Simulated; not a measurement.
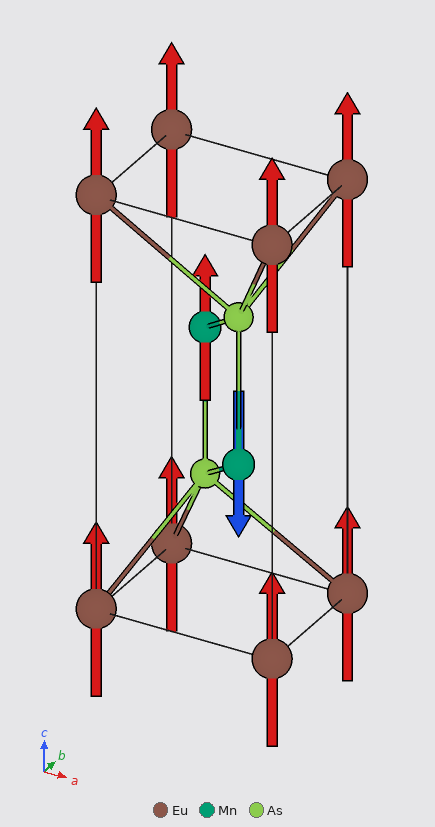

Crystal structure, ball-and-stick style, seen slightly off an axis. The edges of the simulation cell are marked. Arrows are the site magnetic moments above 0.25 μB (those induced on non-metal atoms are left out); longer means larger, and red and blue are up and down (without spin-orbit coupling the axis itself is arbitrary).

This is the state reached for EuMn$_{2}$As$_{2}$. Electronic-structure method: unnamed code, DFT r2SCAN, scalar-relativistic, plane waves, PAW. Parameters: a plane-wave cutoff of 500 eV, k-point mesh 8×8×4, Gaussian smearing of 0.05 eV, collinear spins.

> Describe the spin arrangement.

Ferrimagnetic (within this cell). Site moments: 1 Eu +6.8 μB, 1 Mn +4.1 μB and 1 Mn −4.1 μB. The net spin moment of the whole cell is 7.0 μB.

The structure was taken from a structure as deposited in the Crystallography Open Database. It was relaxed at fixed volume with DFT r2SCAN, scalar-relativistic, plane waves, PAW.

Timing: a run of the r2SCAN fixed-volume relaxation behind this (5 atoms in its input) took 2.1 min (wall time) on 4 threads of Arm Neoverse V2, with a peak memory of 1 GiB. The host was shared with other jobs. The program was a development build.
